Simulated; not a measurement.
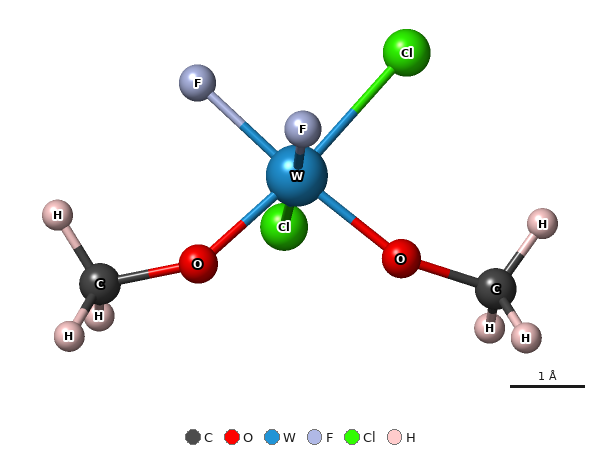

The input geometry (ball-and-stick view, seen at a tilt). Sticks mark near contacts. Bond lengths as drawn: Cl–W 2.32 to 2.34 Å, C–H 1.09 Å, C–O 1.40 Å, F–W 1.86 to 1.87 Å and O–W 1.82 to 1.83 Å.

## Run report: C₂H₆Cl₂F₂O₂W, molecular dynamics (part 1 of 3)

- system: C₂H₆Cl₂F₂O₂W
- method: UKS revPBE-d3bjatm/def2-SVP

The geometry comes from this level: PBE0-D4/def2-TZVP.

**The input**
```yaml
crystal:
  periodic: [false, false, false]
  atoms:
    - {symbol: C, position_ang: [1.902954, 0.024708, -2.002291]}
    - {symbol: O, position_ang: [0.739109, -0.261551, -1.278329]}
    - {symbol: W, position_ang: [-0.495370, 0.597358, -0.227255]}
    - {symbol: F, position_ang: [-1.888368, 0.201147, -1.399025]}
    - {symbol: F, position_ang: [-0.136518, 2.148795, -1.211201]}
    - {symbol: Cl, position_ang: [-1.928094, 1.932677, 1.024531]}
    - {symbol: Cl, position_ang: [1.260985, 1.203083, 1.193241]}
    - {symbol: O, position_ang: [-0.889812, -0.796359, 0.873826]}
    - {symbol: C, position_ang: [-1.229782, -1.252904, 2.147431]}
    - {symbol: H, position_ang: [2.720377, 0.183518, -1.291590]}
    - {symbol: H, position_ang: [2.131478, -0.820442, -2.652647]}
    - {symbol: H, position_ang: [1.752252, 0.932084, -2.592947]}
    - {symbol: H, position_ang: [-1.563498, -2.289057, 2.079392]}
    - {symbol: H, position_ang: [-0.347708, -1.182229, 2.789877]}
    - {symbol: H, position_ang: [-2.027994, -0.620838, 2.547017]}
basis:
  gaussian: {orbitals: def2-SVP}
magnetization: {spin_polarized: true, initial_magnetization: 0}
hamiltonian: {xc: {name: revPBE}, dispersion: d3bjatm}
md: {timestep: 1 fs, n_steps: 30, ensemble: nve, temperature: 700, initial_velocities: maxwell_boltzmann, seed: 887}
```

Command:
```bash
dft run in.yaml --threads 4 --pin off --events-out ev --progress --plain --max-ram 41984MiB --backend cuda --devices 0, --max-vram 37GiB
```

**The program's output**
```
Functional definition: revPBE
  name "revPBE"
  cite "Zhang & Yang, Phys. Rev. Lett. 80, 890 (1998) doi:10.1103/PhysRevLett.80.890"
  cite "Perdew, Burke & Ernzerhof, Phys. Rev. Lett. 77, 3865 (1996) doi:10.1103/PhysRevLett.77.3865"
  parameter kappa = 1.245
  parameter beta = 0.06672455060314922
  exchange = pbe_x(kappa = kappa, mu = beta*pi^2/3)
  correlation = pbe_c(beta = beta)
1943 factors; their error is unknown
mean field evaluation 1: about -38537.1143 eV, gradient 6.5e1 eV
mean field evaluation 2: about -38291.1671 eV, gradient 2.3e2 eV
mean field evaluation 4: about -38550.7687 eV, gradient 3.2e1 eV
mean field evaluation 8: about -38554.3773 eV, gradient 1.2e0 eV
mean field evaluation 16: about -38554.2825 eV, gradient 1.3e-2 eV
mean field -38554.28254184 eV, -1416.8437503814 hartree, gradient 2.0e-5 eV, S^2 0.000000; 0 other end points of the search recorded, 0 dependent functions left out
the calculation of the forces begins
reference -38554.28262909 eV, -1416.8437535878 hartree; 50, 50 occupied and 132, 132 virtual orbitals, 1943 factors
md step     0: t =     0.00 fs  T =   700.0 K  F+E_penalty+E_count = -38555.35943151 eV  E_kin = 1.176266 eV  conserved = -38554.18316552 eV  (40 SCF iters)
these checks for a lower state are left out or cut short: starts, cluster_reference, orbital_swaps, neighbouring_geometries, increment
1943 factors; their error is unknown
mean field evaluation 32: about -38554.1826 eV, gradient 2.0e-5 eV
mean field -38554.18264923 eV, -1416.8400793956 hartree, gradient 2.0e-5 eV, S^2 0.000000; 0 other end points of the search recorded, 0 dependent functions left out
the calculation of the forces begins
reference -38554.18273614 eV, -1416.8400825896 hartree; 50, 50 occupied and 132, 132 virtual orbitals, 1943 factors
md step     1: t =     1.00 fs  T =   646.4 K  F+E_penalty+E_count = -38555.25897884 eV  E_kin = 1.086195 eV  conserved = -38554.17278374 eV  (36 SCF iters, 19 dispersion substeps)
[... from here on the SCF iterations and repeated set-up lines of each step are left out, up to the last step ...]
md step     2: t =     2.00 fs  T =   547.7 K  F+E_penalty+E_count = -38555.08288058 eV  E_kin = 0.920428 eV  conserved = -38554.16245270 eV  (37 SCF iters, 19 dispersion substeps)
md step     3: t =     3.00 fs  T =   484.7 K  F+E_penalty+E_count = -38554.97840815 eV  E_kin = 0.814547 eV  conserved = -38554.16386094 eV  (38 SCF iters, 19 dispersion substeps)
md step     4: t =     4.00 fs  T =   457.2 K  F+E_penalty+E_count = -38554.93593136 eV  E_kin = 0.768269 eV  conserved = -38554.16766242 eV  (37 SCF iters, 19 dispersion substeps)
md step     5: t =     5.00 fs  T =   435.3 K  F+E_penalty+E_count = -38554.89920653 eV  E_kin = 0.731488 eV  conserved = -38554.16771818 eV  (37 SCF iters, 19 dispersion substeps)
md step     6: t =     6.00 fs  T =   411.2 K  F+E_penalty+E_count = -38554.85845107 eV  E_kin = 0.690935 eV  conserved = -38554.16751568 eV  (37 SCF iters, 19 dispersion substeps)
md step     7: t =     7.00 fs  T =   386.1 K  F+E_penalty+E_count = -38554.81655441 eV  E_kin = 0.648842 eV  conserved = -38554.16771208 eV  (38 SCF iters, 19 dispersion substeps)
md step     8: t =     8.00 fs  T =   369.1 K  F+E_penalty+E_count = -38554.78375697 eV  E_kin = 0.620297 eV  conserved = -38554.16346005 eV  (38 SCF iters, 19 dispersion substeps)
md step     9: t =     9.00 fs  T =   399.2 K  F+E_penalty+E_count = -38554.83026358 eV  E_kin = 0.670823 eV  conserved = -38554.15944090 eV  (38 SCF iters, 19 dispersion substeps)
md step    10: t =    10.00 fs  T =   497.0 K  F+E_penalty+E_count = -38555.00392395 eV  E_kin = 0.835146 eV  conserved = -38554.16877752 eV  (37 SCF iters, 19 dispersion substeps)
md step    11: t =    11.00 fs  T =   590.6 K  F+E_penalty+E_count = -38555.17193967 eV  E_kin = 0.992494 eV  conserved = -38554.17944564 eV  (37 SCF iters, 19 dispersion substeps)
md step    12: t =    12.00 fs  T =   600.8 K  F+E_penalty+E_count = -38555.18439362 eV  E_kin = 1.009654 eV  conserved = -38554.17473998 eV  (37 SCF iters, 19 dispersion substeps)
md step    13: t =    13.00 fs  T =   554.9 K  F+E_penalty+E_count = -38555.09773160 eV  E_kin = 0.932516 eV  conserved = -38554.16521525 eV  (38 SCF iters, 19 dispersion substeps)
md step    14: t =    14.00 fs  T =   522.0 K  F+E_penalty+E_count = -38555.04228407 eV  E_kin = 0.877100 eV  conserved = -38554.16518424 eV  (38 SCF iters, 19 dispersion substeps)
md step    15: t =    15.00 fs  T =   509.4 K  F+E_penalty+E_count = -38555.02542780 eV  E_kin = 0.855922 eV  conserved = -38554.16950626 eV  (38 SCF iters, 19 dispersion substeps)
md step    16: t =    16.00 fs  T =   485.0 K  F+E_penalty+E_count = -38554.98567358 eV  E_kin = 0.815019 eV  conserved = -38554.17065418 eV  (37 SCF iters, 19 dispersion substeps)
md step    17: t =    17.00 fs  T =   433.7 K  F+E_penalty+E_count = -38554.89899472 eV  E_kin = 0.728717 eV  conserved = -38554.17027806 eV  (38 SCF iters, 19 dispersion substeps)
md step    18: t =    18.00 fs  T =   359.9 K  F+E_penalty+E_count = -38554.77305140 eV  E_kin = 0.604796 eV  conserved = -38554.16825528 eV  (38 SCF iters, 19 dispersion substeps)
md step    19: t =    19.00 fs  T =   292.3 K  F+E_penalty+E_count = -38554.65253348 eV  E_kin = 0.491104 eV  conserved = -38554.16142956 eV  (38 SCF iters, 19 dispersion substeps)
md step    20: t =    20.00 fs  T =   285.9 K  F+E_penalty+E_count = -38554.64037024 eV  E_kin = 0.480457 eV  conserved = -38554.15991322 eV  (38 SCF iters, 19 dispersion substeps)
md step    21: t =    21.00 fs  T =   342.2 K  F+E_penalty+E_count = -38554.74809014 eV  E_kin = 0.575002 eV  conserved = -38554.17308832 eV  (41 SCF iters, 19 dispersion substeps)
md step    22: t =    22.00 fs  T =   366.1 K  F+E_penalty+E_count = -38554.79492459 eV  E_kin = 0.615227 eV  conserved = -38554.17969742 eV  (38 SCF iters, 19 dispersion substeps)
md step    23: t =    23.00 fs  T =   311.9 K  F+E_penalty+E_count = -38554.69186055 eV  E_kin = 0.524127 eV  conserved = -38554.16773344 eV  (38 SCF iters, 19 dispersion substeps)
md step    24: t =    24.00 fs  T =   262.3 K  F+E_penalty+E_count = -38554.59986688 eV  E_kin = 0.440719 eV  conserved = -38554.15914759 eV  (39 SCF iters, 19 dispersion substeps)
md step    25: t =    25.00 fs  T =   281.1 K  F+E_penalty+E_count = -38554.63879308 eV  E_kin = 0.472351 eV  conserved = -38554.16644197 eV  (39 SCF iters, 19 dispersion substeps)
md step    26: t =    26.00 fs  T =   321.2 K  F+E_penalty+E_count = -38554.71282236 eV  E_kin = 0.539746 eV  conserved = -38554.17307623 eV  (38 SCF iters, 19 dispersion substeps)
md step    27: t =    27.00 fs  T =   324.5 K  F+E_penalty+E_count = -38554.71702101 eV  E_kin = 0.545286 eV  conserved = -38554.17173490 eV  (38 SCF iters, 19 dispersion substeps)
md step    28: t =    28.00 fs  T =   291.2 K  F+E_penalty+E_count = -38554.65766644 eV  E_kin = 0.489267 eV  conserved = -38554.16839936 eV  (38 SCF iters, 19 dispersion substeps)
md step    29: t =    29.00 fs  T =   250.5 K  F+E_penalty+E_count = -38554.58572059 eV  E_kin = 0.420853 eV  conserved = -38554.16486795 eV  (39 SCF iters, 19 dispersion substeps)
these checks for a lower state are left out or cut short: starts, cluster_reference, orbital_swaps, neighbouring_geometries, increment
1943 factors; their error is unknown
mean field evaluation 256: about -38553.6495 eV, gradient 3.4e-2 eV
mean field -38553.54444732 eV, -1416.8166259080 hartree, gradient 1.9e-5 eV, S^2 0.000000; 0 other end points of the search recorded, 0 dependent functions left out
the calculation of the forces begins
reference -38553.54453521 eV, -1416.8166291379 hartree; 50, 50 occupied and 132, 132 virtual orbitals, 1943 factors
1943 factors; their error is unknown
mean field -38553.54444732 eV, -1416.8166259080 hartree, gradient 1.9e-5 eV, S^2 0.000000; 1 other end points of the search recorded, 0 dependent functions left out
the calculation of the forces begins
reference -38553.54453521 eV, -1416.8166291379 hartree; 50, 50 occupied and 132, 132 virtual orbitals, 1943 factors
md step    30: t =    30.00 fs  T =   239.4 K  F+E_penalty+E_count = -38554.56311054 eV  E_kin = 0.402367 eV  conserved = -38554.16074363 eV  (42 SCF iters, 19 dispersion substeps)
```

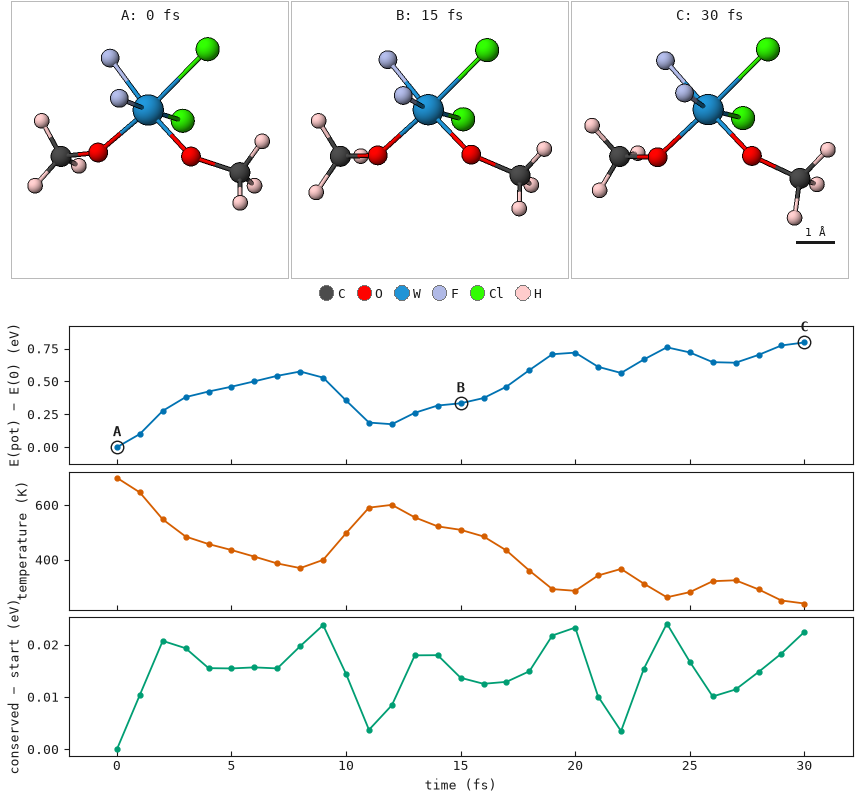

Frames of the molecular dynamics (ball-and-stick, seen at a tilt) above the curves, on which the letters mark them. The trajectory kept here has 31 frames over 30 fs. The temperature starts at 700 K, ranges from 239 to 700 K and averages 335 K over the second half. The potential energy ends 0.796 eV above its first value. The conserved quantity stays within 0.024 eV. After an unweighted best fit of the last frame on the first, the root-mean-square displacement is 0.24 Å, and H12 has moved furthest (0.41 Å).

```
Total energy: -38554.56319843 eV, -1416.8540643208 hartree
Atom 0 at     1.925303     0.023166    -2.032377 Å, force    -0.159457     1.883346     1.449270 eV/Å
Atom 1 at     0.742941    -0.404353    -1.290262 Å, force     0.724957     0.997098    -0.144551 eV/Å
Atom 2 at    -0.493844     0.605069    -0.229351 Å, force    -0.575666    -0.580868    -0.119400 eV/Å
Atom 3 at    -2.070997     0.290620    -1.311042 Å, force     1.387432     0.121958     0.042396 eV/Å
Atom 4 at     0.044604     2.133578    -1.290104 Å, force    -0.586638    -0.812839     0.593085 eV/Å
Atom 5 at    -2.002005     1.889685     1.011435 Å, force     0.275282     0.597437     0.259974 eV/Å
Atom 6 at     1.386716     1.332409     1.240309 Å, force    -1.226605    -0.752665    -0.709585 eV/Å
Atom 7 at    -1.057403    -0.858281     0.850475 Å, force     1.372859     0.671638     0.347214 eV/Å
Atom 8 at    -1.235052    -1.431153     2.143175 Å, force    -1.950584    -0.541998    -0.590419 eV/Å
Atom 9 at     2.708237     0.540544    -1.322453 Å, force    -1.502602    -0.456783    -0.791066 eV/Å
Atom 10 at     2.459530    -0.795544    -2.437575 Å, force     0.468630    -1.818638    -0.634730 eV/Å
Atom 11 at     1.642768     0.702633    -2.883800 Å, force    -0.033646    -0.106985     0.617196 eV/Å
Atom 12 at    -1.208104    -2.590444     2.014884 Å, force    -0.674341     1.573286     0.326161 eV/Å
Atom 13 at    -0.448082    -1.187322     2.828045 Å, force     1.493680     0.518476     0.458301 eV/Å
Atom 14 at    -2.166206    -0.917327     2.665637 Å, force     0.986699    -1.292464    -1.103847 eV/Å
Dipole moment:     0.375475    -0.761164     0.096672 e Å
```

**Trajectory as extended XYZ (Å, eV, eV/Å), 31 frames, from step=0 to step=30**
```
15
Properties=species:S:1:pos:R:3:forces:R:3 step=0 time_fs=0.0 energy=-38555.35943 temperature=700.0
C     1.9030    0.0247   -2.0023   -0.1552  -0.1182   0.0454
O     0.7391   -0.2616   -1.2783    0.5504  -0.6615  -0.5056
W    -0.4954    0.5974   -0.2273   -0.1268   0.6765   0.2885
F    -1.8884    0.2011   -1.3990   -0.7872  -0.2529  -0.6762
F    -0.1365    2.1488   -1.2112    0.2215   0.8454  -0.5515
Cl   -1.9281    1.9327    1.0245   -0.4394   0.3524   0.4020
Cl    1.2610    1.2031    1.1932    0.4697   0.1026   0.3674
O    -0.8898   -0.7964    0.8738   -0.1879  -0.8876   0.5275
C    -1.2298   -1.2529    2.1474    0.0302  -0.0116  -0.1970
H     2.7204    0.1835   -1.2916    0.4556   0.1037   0.3668
H     2.1315   -0.8204   -2.6526    0.1761  -0.4467  -0.3776
H     1.7523    0.9321   -2.5929   -0.0492   0.5001  -0.3275
H    -1.5635   -2.2891    2.0794   -0.1932  -0.5860   0.0179
H    -0.3477   -1.1822    2.7899    0.4657   0.0371   0.3791
H    -2.0280   -0.6208    2.5470   -0.4303   0.3467   0.2408
15
Properties=species:S:1:pos:R:3:forces:R:3 step=1 time_fs=1.0 energy=-38555.25898 temperature=646.4
C     1.8946    0.0247   -1.9950    0.0080  -1.0747  -1.4676
O     0.7429   -0.2637   -1.2810    0.1886  -0.7589  -0.2849
W    -0.4955    0.5977   -0.2276   -0.0071   0.5267   0.4735
F    -1.8929    0.2052   -1.3910   -0.8108  -0.2729  -0.7460
F    -0.1304    2.1456   -1.2118    0.2045   0.8467  -0.5612
Cl   -1.9293    1.9285    1.0221   -0.4335   0.3927   0.4167
Cl    1.2666    1.2088    1.1955    0.3600   0.0374   0.3043
O    -0.9005   -0.7970    0.8784   -0.0131  -0.6456  -0.0842
C    -1.2375   -1.2590    2.1329    2.1648   0.3541   0.8663
H     2.7035    0.1887   -1.3115    1.0626   0.2759   0.9807
H     2.1761   -0.8375   -2.6722   -0.2818   0.4288   0.3971
H     1.7454    0.9209   -2.6010   -0.0843   0.5523  -0.3487
H    -1.5186   -2.2893    2.0901   -0.5575  -1.3134  -0.0526
H    -0.3206   -1.1661    2.8049   -0.5405  -0.1004  -0.4336
H    -1.9869   -0.6244    2.5547   -1.2600   0.7515   0.5403
15
Properties=species:S:1:pos:R:3:forces:R:3 step=2 time_fs=2.0 energy=-38555.08288 temperature=547.7
C     1.8862    0.0238   -1.9889    0.4671  -1.4375  -2.5093
O     0.7469   -0.2664   -1.2838   -0.1850  -0.8482  -0.0491
W    -0.4956    0.5980   -0.2279    0.0971   0.4007   0.6328
F    -1.8978    0.2092   -1.3833   -0.8203  -0.2900  -0.8038
F    -0.1241    2.1429   -1.2128    0.1869   0.8313  -0.5624
Cl   -1.9305    1.9245    1.0198   -0.4249   0.4280   0.4297
Cl    1.2722    1.2146    1.1978    0.2503  -0.0294   0.2387
O    -0.9112   -0.7981    0.8830    0.1652  -0.4030  -0.6870
C    -1.2435   -1.2648    2.1191    3.1831   0.4655   1.7493
H     2.6967    0.1965   -1.3221    1.2818   0.3727   1.2352
H     2.2179   -0.8505   -2.6879   -0.6742   0.9692   0.9185
H     1.7378    0.9150   -2.6124   -0.0824   0.4169  -0.2425
H    -1.4791   -2.3021    2.1003   -0.7114  -1.4744  -0.0710
H    -0.2987   -1.1509    2.8157   -1.1166  -0.2197  -0.9279
H    -1.9580   -0.6208    2.5675   -1.6168   0.8180   0.6487
```

Cost: the run behind this (15 atoms in its input) took 37 s of wall time on one NVIDIA H100 GPU, with 4 threads of AMD EPYC 7R13. The host and GPU were shared with other jobs. The program was a development build.
